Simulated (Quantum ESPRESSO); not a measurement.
# Infrared spectrum of KF from first principles

KF, cubic, space group Pm3̄m (No. 221), with a = 3.081 Å. The modes were computed with LDA in Quantum ESPRESSO, at the computed lattice constants. Each line is drawn with a width of 10 cm⁻¹, chosen for the plot; the lines are those of transverse modes, and the longitudinal ones of polar modes lie higher.

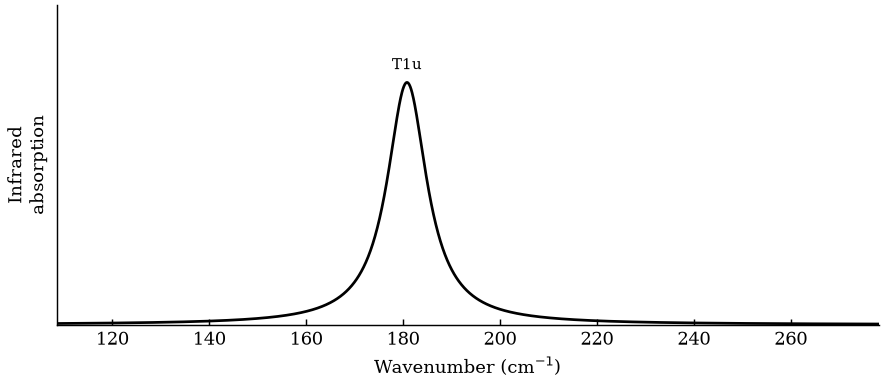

With two atoms in the primitive cell there are 3 optical modes. The two transverse ones lie at 180.8 cm⁻¹; the longitudinal one is lifted by its electric field.

KF normally takes another structure (Fm3̄m).

Wall times in the study that this comes from, which may hold more runs than are used here (LDA, KF, 2 atoms, k-mesh 8×8×8, cutoff 84 Ry), on shared hosts:

| program | run | hardware | wall time |
| --- | --- | --- | --- |
| Quantum ESPRESSO's pw.x | SCF | 2 MPI ranks of Intel Xeon Platinum 8488C (Sapphire Rapids) | 7.3 s |
| Quantum ESPRESSO's ph.x | phonons by linear response | 2 MPI ranks of Intel Xeon Platinum 8488C (Sapphire Rapids) | 4.1 min |
| Quantum ESPRESSO's dynmat.x | zone-centre modes, IR and Raman | 1 thread of Intel Xeon Platinum 8488C (Sapphire Rapids) | 0.66 s |

Each time is that of one step. Some steps read the files of earlier runs, which need not all be listed here.

[This study's Quantum ESPRESSO runs used a patched development version (8.0dev).]
